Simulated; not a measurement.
# Which line is the isotropic one? ⁷Li in LiFePO₄

LiFePO₄, monoclinic, space group Cc (No. 9). Each Fe ion has spin 2; the little of its spin density that sits at the other nuclei shifts their NMR lines. That density was computed with PBEsol (U = 4 eV on Fe), relaxed atoms and all moments parallel, and scaled down to the polarisation that a field gives above the ordering temperature, as S(S + 1)/(T − θ), with θ set to zero, which leaves the size of the shifts rough. The spread of the sidebands comes from the dipole fields of the ions. The spectra are drawn for 9.4 T (155.6 MHz) and 298 K, with lines of a set width; real ones are often much broader and then run together.

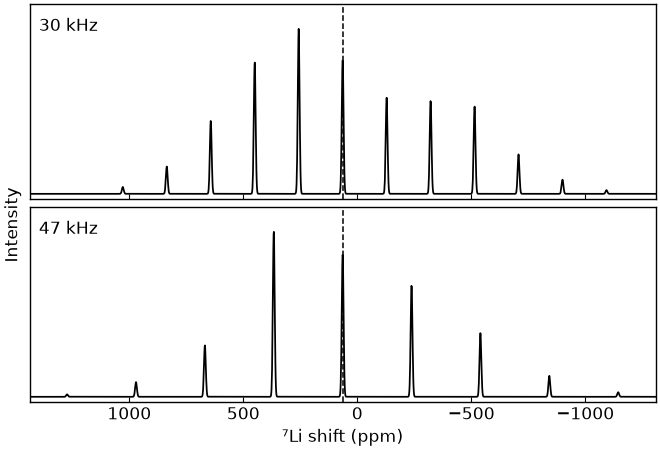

The isotropic line stands at 64 ppm (dashed) in both spectra. All others are sidebands, 193 ppm apart at 30 kHz and 302 ppm at 47 kHz, so they move when the rate changes and give themselves away. At 30 kHz a sideband is even stronger than the isotropic line. Orbital shifts and those from an anisotropic g aren't included. The moment is taken as spin alone, though Fe in this state can carry an orbital part. Quadrupolar couplings are left out too. NMR of LiFePO₄ has been measured on another structure (Pnma).

The run (SCF and fields at the nuclei, PBEsol+U, spin-polarised, LiFePO4, 14 atoms, k-mesh 6×6×3, cutoff 420 eV) took 71 s on 4 threads of Arm Neoverse V1, shared host.
